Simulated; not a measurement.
**Single-point calculation, with input and output: EuZn2Ga2**

System: EuZn2Ga2 (I4/mmm, 5 atoms in the cell).
Method: DFT PBEsol, scalar-relativistic, plane waves, PAW, spin-polarised.

The structure derives from a Materials Project entry. Figures and captions count atoms from 1; the log counts them from 0 in places.

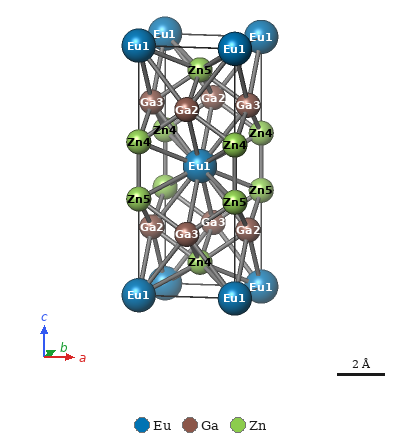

Figure 1. The structure (ball-and-stick view of the cell 2 times as large as that of the calculation, set on its symmetry axes, seen slightly off an axis; atoms are numbered from 1 in the order of the input). An atom can appear more than once, as a periodic image.

Input file:
```yaml
crystal:
  lattice:
    - [-2.13297648, 2.13297648, 5.38365905]
    - [2.13297648, -2.13297648, 5.38365905]
    - [2.13297648, 2.13297648, -5.38365905]
  atoms:
    - { symbol: Eu, position: [0.0, 0.0, 0.0], spin: 7.0 }
    - { symbol: Ga, position: [0.75, 0.25, 0.5] }
    - { symbol: Ga, position: [0.25, 0.75, 0.5] }
    - { symbol: Zn, position: [0.61449935, 0.61449935, 0.0] }
    - { symbol: Zn, position: [0.38550065, 0.38550065, 0.0] }
basis:
  ecutwfc: 420
kpoints:
  mp_grid: { grid: [6, 6, 6] }
hamiltonian:
  xc: pbesol
scf:
  occupations: { method: gaussian, width: 0.1 }
  lower_state_search: "off"
output:
  forces: true
  stress: true
  eigenvalues: true
  populations: true
  hubbard: { sites: [{ species: Eu, l: f }] }
magnetization:
  spin_polarized: true
```

Command:
```bash
dft run input.yaml --threads 8 --pin off --max-ram 14336MiB --backend cpu --events-out ev --progress --plain --runs-dir out
```

The program's output:
```
basis.fft_grid_basis auto: the FFT boxes are laid along the combinations [[1, 0, 1], [0, 1, 1], [0, 0, 1]] of the cell's own vectors, 4.266, 4.266 and 6.171 Å long. The dense box has 30×30×45 points. Along the cell's own vectors, as sized, it would have 45×45×45, 2.25 times as many. Of the 16 symmetry operations that the crystal satisfies within crystal.symmetry.tolerance (time reversal apart; of a slab, those that keep its plane) the dense box along the cell's own vectors carries 16, and the one as laid loses 12 of those. basis.fft_grid_basis: typed keeps the cell's own vectors: state it where this run's energies or levels are differenced outside the engine with another run's, or held beside a run that keeps those vectors.
Eu: projections on atomic orbitals take those of the free atom [Kr 4d10] 4f7 5s2 5p6 5d0 6s2, of charge +0.00 (hamiltonian.pseudopotentials.projection_atoms); the dataset's partial waves leave at most 1.0e-3 of an orbital's norm unspanned inside its sphere
Engine: dft, aarch64-unknown-linux-gnu
Pseudopotentials: kind: paw
Pseudopotential: Eu, paw, valence charge 17, recommended cutoff 420 eV (normal), Eu.paw
Pseudopotential: Ga, paw, valence charge 13, recommended cutoff 420 eV (normal), Ga.paw
Pseudopotential: Zn, paw, valence charge 12, recommended cutoff 420 eV (normal), Zn.paw
Functional definition: PBEsol
  exchange = pbesol_x
  correlation = pbesol_c
Crystal: 5 atoms, lattice volume = 97.974 Å³
Basis set: ecut = 420 eV, 1945 PW (Γ), FFT grids on a1+a3, a2+a3, a3, exchange–correlation on 60×60×90 points (8 copies of the dense FFT grid, shifted against one another)
Bands: 45, of which v1, the nominal top of the filled ones, is band 34 counted from 1 (33 counted from 0)
Symmetry: 16 space group operations
Space group: I4/mmm (ITA 139), of the structure as read, at distance tolerance 4.6e-5 Å
Magnetic group: BNS 139.531 (UNI 1191), of the structure as read, at distance tolerance 4.6e-5 Å
k-points: 30 of 216
Non-local potential: Eu, projectors of the file, l = 0: 3, l = 1: 2, l = 2: 2, l = 3: 3
Non-local potential: Ga, projectors of the file, l = 0: 2, l = 1: 2, l = 2: 3, l = 3: 1
Non-local potential: Zn, projectors of the file, l = 0: 2, l = 1: 2, l = 2: 3, l = 3: 1
PAW form: soft (Blöchl's): semilocal exchange-correlation on the pseudo side does not see the compensation charge
PAW frozen core: Eu, regenerated for the run's functional, and the local potential with it (the file was generated under x = pbe(κ = 0.804, μ = 0.2195149727645171), c = pbe(β = 0.06672455060314922))
PAW frozen core: Ga, regenerated for the run's functional, and the local potential with it (the file was generated under x = pbe(κ = 0.804, μ = 0.2195149727645171), c = pbe(β = 0.06672455060314922))
PAW frozen core: Zn, regenerated for the run's functional, and the local potential with it (the file was generated under x = pbe(κ = 0.804, μ = 0.2195149727645171), c = pbe(β = 0.06672455060314922))
PAW one-centre angular grid: Eu, 590 points (default); XC on 64 Gauss nodes
PAW one-centre angular grid: Ga, 590 points (default); XC on 64 Gauss nodes
PAW one-centre angular grid: Zn, 590 points (default); XC on 64 Gauss nodes
Initial density: superposition of atomic densities (chi_scale 0.1, normalization cell)
Starting moments: Σ|m| = 7 μB on 1 of 5 sites
Initial wavefunctions: pseudopotential atomic-orbital guess
Functional: x = pbesol(κ = 0.804, μ = 0.12345679012345678), c = pbesol(β = 0.046)
SCF iter   1: F=—  HF=-22713.541178 eV  |F-HF|=—  |Δ(HF+E_count)|=         —  Δρ=2.07e-1 (↑2.07e-1 ↓1.56e-1)  dr2=6.14e0  dr2_m=2.88e1  M=7.606 μB ∫|m|=7.646 μB  β_m=1.00  ethr=3.10e-3  ⟨swp⟩=6.2  Hψ=11399  notcnv=0  defer=3
preconditioner: auto → Kerker (q_TF=auto, 2.561 Å⁻¹)  [metal: Δε(μ)=0.027 eV  Ē_g=11.317 eV  σ=0.100 eV  W_gap=0.15  n_scr=32 (ndim 8)  ℏωp=30.2 eV  f_vac=0.000  D(μ)=1.71/eV (n_scr^D=10)]
spin=Collinear: Kerker preconditioning applied to the charge; magnetization (m = ρ↑ − ρ↓) channel mixes plain (no charge-response kernel on spin).
SCF iter   2: F=—  HF=-22706.168790 eV  |F-HF|=—  |Δ(HF+E_count)|=    7.37e0  Δρ=2.47e-2 (↑2.47e-2 ↓1.97e-2)  dr2=6.86e-1  dr2_m=3.12e-1  M=7.166 μB ∫|m|=7.255 μB  β_m=1.00  ethr=3.10e-3  ⟨swp⟩=3.2  Hψ=7118  notcnv=0  defer=172
SCF iter   3: F=—  HF=-22709.212365 eV  |F-HF|=—  |Δ(HF+E_count)|=    3.04e0  Δρ=9.93e-3 (↑9.93e-3 ↓8.10e-3)  dr2=3.36e-1  dr2_m=7.10e-3  M=7.048 μB ∫|m|=7.145 μB  β_m=1.00  ethr=1.02e-3  ⟨swp⟩=2.3  Hψ=4640  notcnv=0  defer=173
SCF iter   4: F=—  HF=-22711.922160 eV  |F-HF|=—  |Δ(HF+E_count)|=    2.71e0  Δρ=4.14e-2 (↑4.14e-2 ↓4.90e-3)  dr2=1.50e0  dr2_m=4.36e-1  M=6.519 μB ∫|m|=6.651 μB  β_m=0.30  ethr=5.01e-4  ⟨swp⟩=2.8  Hψ=5428  notcnv=0  defer=175
SCF iter   5: F=—  HF=-22713.401650 eV  |F-HF|=—  |Δ(HF+E_count)|=    1.48e0  Δρ=5.77e-3 (↑5.77e-3 ↓3.50e-3)  dr2=5.22e-2  dr2_m=6.21e-3  M=6.817 μB ∫|m|=6.926 μB  β_m=1.00  ethr=5.01e-4  ⟨swp⟩=2.1  Hψ=4803  notcnv=0  defer=176
SCF iter   6: F=—  HF=-22714.139824 eV  |F-HF|=—  |Δ(HF+E_count)|=   7.38e-1  Δρ=9.13e-3 (↑9.13e-3 ↓2.43e-3)  dr2=6.00e-2  dr2_m=2.27e-2  M=6.955 μB ∫|m|=7.042 μB  β_m=1.00  ethr=7.79e-5  ⟨swp⟩=2.0  Hψ=5001  notcnv=0  defer=176
SCF iter   7: F=—  HF=-22714.453479 eV  |F-HF|=—  |Δ(HF+E_count)|=   3.14e-1  Δρ=8.38e-3 (↑8.38e-3 ↓1.73e-3)  dr2=8.37e-2  dr2_m=1.19e-2  M=6.972 μB ∫|m|=7.053 μB  β_m=1.00  ethr=7.79e-5  ⟨swp⟩=2.2  Hψ=3938  notcnv=0  defer=176
SCF iter   8: F=—  HF=-22714.596600 eV  |F-HF|=—  |Δ(HF+E_count)|=   1.43e-1  Δρ=3.57e-3 (↑3.57e-3 ↓1.35e-3)  dr2=1.70e-2  dr2_m=2.16e-3  M=6.917 μB ∫|m|=7.006 μB  β_m=1.00  ethr=7.79e-5  ⟨swp⟩=2.3  Hψ=4871  notcnv=0  defer=176
SCF iter   9: F=—  HF=-22714.653532 eV  |F-HF|=—  |Δ(HF+E_count)|=   5.69e-2  Δρ=1.38e-3 (↑1.38e-3 ↓6.36e-4)  dr2=2.86e-3  dr2_m=3.08e-4  M=6.891 μB ∫|m|=6.985 μB  β_m=0.30  ethr=2.53e-5  ⟨swp⟩=2.0  Hψ=4042  notcnv=0  defer=176
Mixer restart at iter 9: flushing history
spin-set hold released at iteration 9 (site moments contracting): the magnetisation degrees of freedom join the quasi-Newton model from the next iteration; the mixer history was flushed
SCF iter  10: F=—  HF=-22714.676197 eV  |F-HF|=—  |Δ(HF+E_count)|=   2.27e-2  Δρ=2.18e-3 (↑2.18e-3 ↓6.40e-4)  dr2=2.87e-3  dr2_m=1.71e-3  M=6.853 μB ∫|m|=6.952 μB  β_m=0.43  ethr=4.27e-6  ⟨swp⟩=2.1  Hψ=5008  notcnv=0  defer=176
SCF iter  11: F=—  HF=-22714.700559 eV  |F-HF|=—  |Δ(HF+E_count)|=   2.44e-2  Δρ=9.22e-3 (↑9.22e-3 ↓8.07e-4)  dr2=9.05e-2  dr2_m=1.77e-2  M=6.977 μB ∫|m|=7.057 μB  β_m=0.17  ethr=4.27e-6  ⟨swp⟩=2.2  Hψ=4981  notcnv=0  defer=176  recentre
SCF iter  12: F=—  HF=-22714.692675 eV  |F-HF|=—  |Δ(HF+E_count)|=   7.88e-3  Δρ=9.61e-4 (↑9.61e-4 ↓4.84e-4)  dr2=3.04e-4  dr2_m=4.55e-4  M=6.866 μB ∫|m|=6.963 μB  β_m=0.41  ethr=4.27e-6  ⟨swp⟩=2.3  Hψ=5055  notcnv=0  defer=175
SCF iter  13: F=—  HF=-22714.698842 eV  |F-HF|=—  |Δ(HF+E_count)|=   6.17e-3  Δρ=1.47e-3 (↑1.47e-3 ↓1.80e-4)  dr2=1.76e-3  dr2_m=5.81e-4  M=6.856 μB ∫|m|=6.954 μB  β_m=0.68  ethr=4.54e-7  ⟨swp⟩=2.0  Hψ=5127  notcnv=0  defer=174
SCF iter  14: F=—  HF=-22714.698767 eV  |F-HF|=—  |Δ(HF+E_count)|=   7.42e-5  Δρ=1.23e-4 (↑1.23e-4 ↓2.25e-5)  dr2=2.13e-5  dr2_m=2.79e-6  M=6.868 μB ∫|m|=6.965 μB  β_m=0.62  ethr=4.54e-7  ⟨swp⟩=2.0  Hψ=2856  notcnv=0  defer=174
SCF iter  15: F=—  HF=-22714.698764 eV  |F-HF|=—  |Δ(HF+E_count)|=   3.87e-6  Δρ=4.21e-5 (↑4.21e-5 ↓1.04e-5)  dr2=1.47e-6  dr2_m=4.46e-7  M=6.870 μB ∫|m|=6.967 μB  β_m=0.72  ethr=3.19e-8  ⟨swp⟩=1.1  Hψ=2615  notcnv=0  defer=174
SCF iter  16: F=—  HF=-22714.698764 eV  |F-HF|=—  |Δ(HF+E_count)|=   9.66e-8  Δρ=3.54e-5 (↑3.54e-5 ↓7.00e-6)  dr2=1.28e-6  dr2_m=2.66e-7  M=6.870 μB ∫|m|=6.967 μB  β_m=0.86  ethr=2.19e-9  ⟨swp⟩=2.1  Hψ=4021  notcnv=0  defer=174
SCF iter  17: F=—  HF=-22714.698764 eV  |F-HF|=—  |Δ(HF+E_count)|=   5.68e-8  Δρ=7.64e-6 (↑7.64e-6 ↓3.91e-6)  dr2=1.16e-7  dr2_m=6.82e-9  M=6.870 μB ∫|m|=6.967 μB  β_m=0.76  ethr=1.91e-9  ⟨swp⟩=2.5  Hψ=4384  notcnv=0  defer=174
SCF iter  18: F=-22714.698763 eV  HF=-22714.698764 eV  |F-HF|=7.78e-8  |Δ(HF+E_count)|=   1.33e-8  Δρ=9.12e-6 (↑9.12e-6 ↓1.70e-6)  dr2=8.21e-8  dr2_m=1.91e-8  M=6.870 μB ∫|m|=6.967 μB  ethr=1.49e-10  ⟨swp⟩=11.6  Hψ=12766  notcnv=0
SCF 1 converged in 18 iterations: F = -22714.698763 eV  dr2 = 8.21e-8
  greatest PAW one-centre occupation: 1.000 electrons in one spin orbital (limit 2), on the Eu atom at site 0 (counted from 0), in its partial waves of l = 0
```

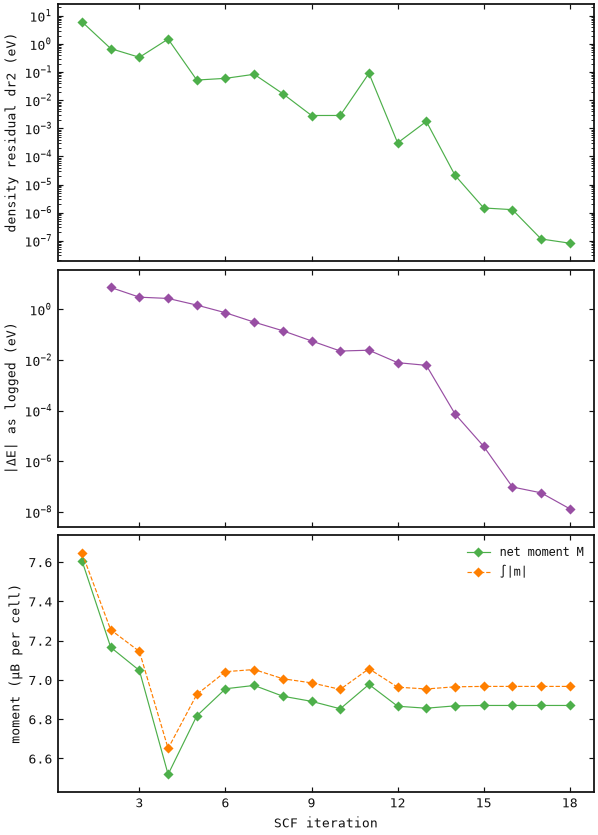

Figure 2. Convergence of the self-consistent field: density residual dr2, size of the energy change and magnetic moment against the SCF iteration. The residual falls unevenly and jumps up by a factor of two or more 3 times on the way down. The net moment goes from 7.6 to 6.9 μB per cell.

```
SCF converged after 18 iterations
Magnetization: 6.8701 μB (36.9351 up, 30.0649 down)
Absolute magnetization: 6.9637 μB (∫|ρ↑−ρ↓|, with the PAW one-centre terms)
Spin contamination: 0.0829 ħ² per cell (⟨S²⟩ above its minimum at these occupations)
Per-site moments (μB) at R_I (Å): [(6.705695187559957, 1.3442120435498004), (-0.006455653711536837, 1.0659918845096157), (-0.006455653711536896, 1.0659918845096157), (-0.005419045550162674, 1.0171020120469187), (-0.005419045550162348, 1.0171020120469187)]
Free energy (F): -22714.698763 eV
Harris-Foulkes:  -22714.698764 eV  (|F-HF|=7.78e-8)
Internal energy: -22714.681199 eV  (E = F + TS)
E sigma→0 (E₀):  -22714.689981 eV
Entropy (-TS):   -0.017564 eV (-3.513 meV/atom)
Fermi energy:    10.743278 eV
--- Per-component energies (eV) ---
  E_band       = 46.789692
  E_kinetic    = 849.538512
  E_local      = -8665.280053  (includes V_loc(G=0)·N_el)
  E_nonlocal   = 2535.246146
  E_hartree    = 3782.883802
  E_xc         = -589.611717
  E_vxc        = -430.109252  (∫ρ·V_xc dr)
  E_paw        = -13749.436708  (= ΣΔE_a)
  E_vpaw       = -1808.376684  (= ΣTr[D̂ρ^β])
  E_aug_tail   = -0.000959  (compensation charges beyond the density's cutoff)
  E_ewald      = -6881.927718
  E_core_change = 3.907497  (= ΣΔE_core)
  E_smearing   = -0.017564  (= −TS)
  E_closure    = -0.000000  (closes the sum)
  Σ components = -22714.698763   (vs F -22714.698763, Δ=0.00e0)
--- Forces (eV/Å), atoms counted from 1 ---
  atom   1  Eu    -0.00000000     0.00000000     0.00000000
  atom   2  Ga     0.00000000    -0.00000000     0.00000000
  atom   3  Ga    -0.00000000    -0.00000000     0.00000000
  atom   4  Zn     0.00000000     0.00000000    -0.09870499
  atom   5  Zn     0.00000000     0.00000000     0.09870499
  max |Σ_I F_I| component: 6.94e-17 eV/Å
--- Stress (GPa, compression-positive) ---
       -2.746514       0.000000       0.000000
        0.000000      -2.746514       0.000000
        0.000000       0.000000      -3.266012
  P = ⅓ Tr σ = -2.9197 GPa (-29.197 kbar)
--- Band table (eV; the first three rows and the last of 60) ---
  k-point 0 ↑: bands = ["-30.3727", "-9.1548", "-9.0417", "-9.0417", "-3.9854", "-3.9637", "-3.8559", "-3.8529", "-3.8529", "-3.7664", "-3.7664", "-3.7596", "-3.7184", "-3.6577", "0.9353", "3.2904", "3.4471", "3.4598", "3.4598", "3.4707", "3.6109", "3.6776", "3.6776", "3.7082", "3.7806", "7.1415", "7.2818", "9.0978", "9.3172", "9.3172", "10.4316", "10.4316", "10.4794", "10.4794", "10.4855", "10.5012", "10.6393", "10.9457", "13.4131", "13.4131", "13.4287", "14.4782", "15.0740", "15.6572", "15.6572"]
  k-point 1 ↑: bands = ["-30.3710", "-9.1483", "-9.0715", "-9.0663", "-3.9539", "-3.9334", "-3.8594", "-3.8304", "-3.8288", "-3.7920", "-3.7788", "-3.7656", "-3.7422", "-3.6926", "1.3937", "3.2881", "3.3995", "3.4403", "3.4580", "3.5172", "3.6201", "3.6472", "3.6871", "3.7291", "3.8184", "6.9691", "7.0756", "7.5543", "9.2695", "10.2825", "10.3055", "10.4702", "10.4808", "10.4843", "10.4877", "10.4911", "10.5066", "11.1337", "12.3557", "13.9364", "14.0570", "14.3664", "15.0679", "15.5417", "15.7469"]
  k-point 2 ↑: bands = ["-30.3677", "-9.1366", "-9.1219", "-9.1151", "-3.9152", "-3.8726", "-3.8726", "-3.8461", "-3.8415", "-3.8188", "-3.7828", "-3.7611", "-3.7538", "-3.7101", "2.5202", "3.2576", "3.3049", "3.4571", "3.5163", "3.6046", "3.6299", "3.7009", "3.7758", "3.7934", "3.8848", "5.8447", "6.4550", "7.1413", "9.2451", "9.3402", "9.5818", "10.4309", "10.4565", "10.4613", "10.5073", "10.5153", "10.5177", "10.5374", "12.4689", "14.2903", "14.3192", "14.4739", "15.3030", "16.1474", "16.8283"]
  k-point 29 ↓: bands = ["-27.3716", "-6.9692", "-6.8004", "-6.8004", "-3.9882", "-3.9708", "-3.8594", "-3.8594", "-3.8557", "-3.7671", "-3.7671", "-3.7623", "-3.7216", "-3.6602", "1.6049", "3.2270", "3.3300", "3.3519", "3.3519", "3.5976", "3.6228", "3.7013", "3.8125", "3.8125", "3.9139", "4.4094", "8.8667", "9.4873", "9.4873", "11.4880", "12.5525", "13.3339", "13.3339", "13.5930", "13.8581", "14.1308", "14.7899", "14.7899", "15.0561", "15.2321", "15.2321", "15.4504", "15.8129", "15.8783", "16.3193"]
--- Löwdin populations: 5 sites ---
  site symbol       q [e]    m [muB]
     0     Eu     17.3431     6.9198
     1     Ga     13.8399    -0.0109
     2     Ga     13.8399    -0.0109
     3     Zn     10.7860    -0.0146
     4     Zn     10.7860    -0.0146
  spilling = 0.006045 (of n_electrons = 67.000000)
--- Occupation matrices: 1 shell (Löwdin-built; ε = 2.00e-2, provisional) ---
  Eu0 f_4F: site group D4h (4/mmm)
  Eu0 f_4F up     Tr n = 6.7512  λ = 0.945 0.951 0.951 0.965 0.968 0.985 0.985  [7× z3 0.14 Eu(0.57)]
  Eu0 f_4F dn     Tr n = 0.0302  λ = 0.003 0.003 0.004 0.005 0.005 0.006 0.006  [7× z3 0.14 Eu(0.57)]
  Tr n, λ and their labels are of the run-group-symmetrised matrices; stabiliser: 16 of 32 elements of G0×{1,Θ} (closed), max defect 2.7e-15 at τ = 4.2e-3
```

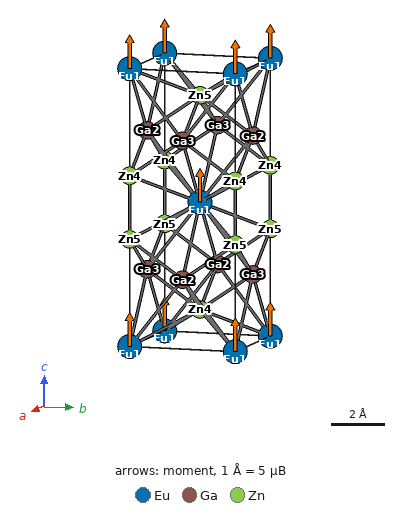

Figure 3. Magnetic moments of the sites as orange arrows (ball-and-stick view of the cell 2 times as large as that of the calculation, set on its symmetry axes, seen slightly off an axis; atoms are numbered from 1 in the order of the input); small moments hardly show. The run is collinear, so the axis drawn is arbitrary. Site moments: Eu1 (6.71 μB). They are counted near the atoms and needn't add up to the moment of the cell.

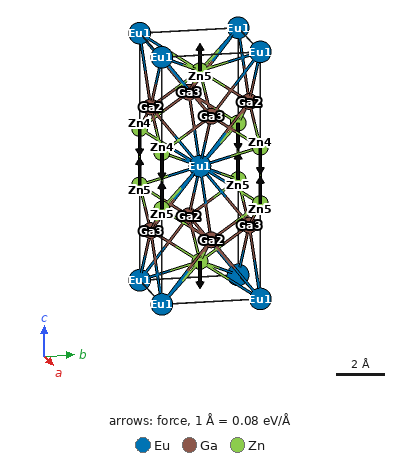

Figure 4. Forces on the atoms as black arrows (ball-and-stick view of the cell 2 times as large as that of the calculation, set on its symmetry axes, seen slightly off an axis; atoms are numbered from 1 in the order of the input). The largest act on Zn4, Zn5 (0.10 eV/Å). The geometry is not a stationary point of this energy.

Key numbers:

- outcome: converged
- space group (tolerance 0.01 Å): I4/mmm (139)
- electrons treated: 67
- free energy: −22714.6988 eV
- Fermi energy: 10.743 eV
- gap on the k-point mesh: none (metallic)
- net moment of the cell: 6.87 μB
- integrated absolute moment: 6.96 μB
- pressure: −2.92 GPa
- largest force (length of the vector): 0.099 eV/Å
- hardware: 8 threads of Arm Neoverse V2, 24 GiB of memory available, shared host
- wall time: 4.2 s (CPU time 30 s)
- peak memory: 0.69 GiB

Remarks:

The electronic state found may not be the lowest one.
